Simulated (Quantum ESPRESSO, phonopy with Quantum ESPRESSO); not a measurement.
LiH, space group Fm-3m: vibrational modes at Γ.

Level of theory: DFT PBE, scalar-relativistic, plane waves, GBRV ultrasoft pseudopotentials, in Quantum ESPRESSO 7.5. Run with cutoff 45 Ry, 8×8×8 k-mesh, fixed occupations, acoustic sum rule “simple”.

The database entry behind the starting cell differs from later determinations by our own check (the deuteride, about 0.2 % short), so it need not match the best structure at ambient conditions.

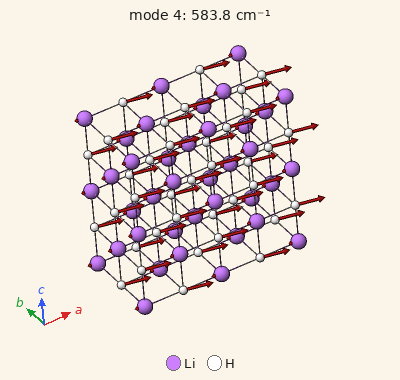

Displacement patterns of mode 4 at Γ; arrows are exaggerated. 2×1×2 conventional cells are drawn. Some periodic images of atoms are drawn too.

Question: What are the main numbers here, and why do they look so?

The highest mode in this list at Γ, 583.8 cm⁻¹, is mostly motion of H (87 % of the kinetic energy). 2 atoms give 6 modes, of which three are translations at zero and 3 are optical. In the optical mode the centre of mass rests, so H takes the share M(Li)/(M(H) + M(Li)) = 87 % of the kinetic energy.

Measured cost of this study's runs, whether or not they are used above (PBE, LiH, 2 atoms, k-mesh 8×8×8, cutoff 45 Ry), on shared hosts:

| program | run | q-mesh | hardware | wall time |
| --- | --- | --- | --- | --- |
| Quantum ESPRESSO's pw.x | SCF | – | 2 MPI ranks of Intel Xeon Platinum 8375C at 2.90GHz (Ice Lake) | 1.8 s |
| Quantum ESPRESSO's ph.x | phonons by linear response | 2×2×2 | 2 MPI ranks of Intel Xeon Platinum 8375C at 2.90GHz (Ice Lake) | 21 s |
| Quantum ESPRESSO's dynmat.x | zone-centre modes, IR and Raman | – | 1 thread of Intel Xeon Platinum 8375C at 2.90GHz (Ice Lake) | 0.58 s |

Each time is that of one step. Some steps read the files of earlier runs, which need not all be listed here.

[Hosts, paths, dates, database ids (printed as entryN), source tags and the programs' standing remarks are cut or masked in the printed files.]
